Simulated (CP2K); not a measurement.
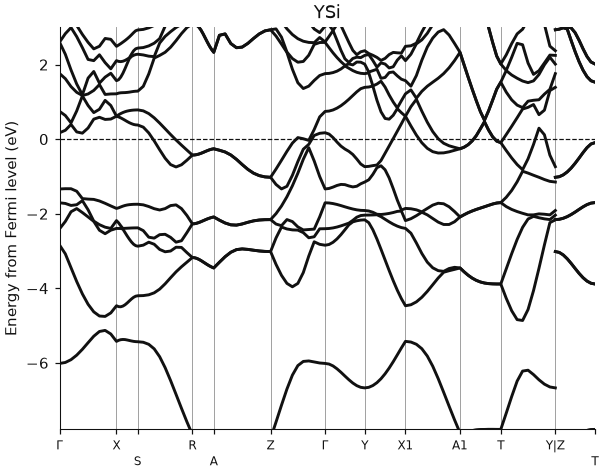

Band structure. Energies are counted from the Fermi level.

System: YSi, space group Cmcm, 4 atoms in the primitive cell.

```cif
data_structure
_symmetry_space_group_name_H-M 'Cmcm'
_symmetry_Int_Tables_number 63
_cell_length_a 4.2866
_cell_length_b 10.5675
_cell_length_c 3.8337
_cell_angle_alpha 90.000
_cell_angle_beta 90.000
_cell_angle_gamma 90.000
_cell_volume 173.66
loop_
_atom_site_label
_atom_site_type_symbol
_atom_site_symmetry_multiplicity
_atom_site_Wyckoff_symbol
_atom_site_fract_x
_atom_site_fract_y
_atom_site_fract_z
_atom_site_occupancy
Y1 Y 4 c 0.00000 0.14063 0.75000 1
Si1 Si 4 c 0.00000 0.42448 0.75000 1
```

CP2K; PBEsol, POTENTIAL_UZH Y GTH-PBE-q11, Si GTH-PBE-q4; TZVP-MOLOPT-PBE-GTH basis, no spin polarisation, no spin-orbit coupling, 7×7×7 k mesh, Fermi-Dirac smearing of 0.026 eV.

Question: Metal, semiconductor or insulator?

Answer: A metal: bands cross the Fermi level along this path.

Question: Which levels at X1 lie nearest to the Fermi level?

Answer: At X1 the nearest levels lie 1.86 eV below and 0.61 eV above the Fermi level.

The potentials were made for another functional. The basis of atomic orbitals isn't converged, which shifts gaps and empty levels. The cell is a database's computed one. Bands are joined in order of energy, so crossings between the computed points show as kinks or gaps. In reduced coordinates of the cell that was run, X is (0.291, 0.291, 0), S is (0, 0.5, 0), R is (0, 0.5, 0.5), A is (0.291, 0.291, 0.5), Z is (0, 0, 0.5), Y is (−0.5, 0.5, 0), X1 is (−0.291, 0.709, 0), A1 is (−0.291, 0.709, 0.5) and T is (−0.5, 0.5, 0.5).

Run time: the PBEsol band structure behind this (4 atoms in its input) took 47 s of wall time on 3 MPI ranks of Arm Neoverse V2. Launch command: `OMP_NUM_THREADS=1 mpirun -n 3 cp2k.psmp -i ysi_bands.inp -o ysi_bands.out`. The host was shared, so the time is rough.
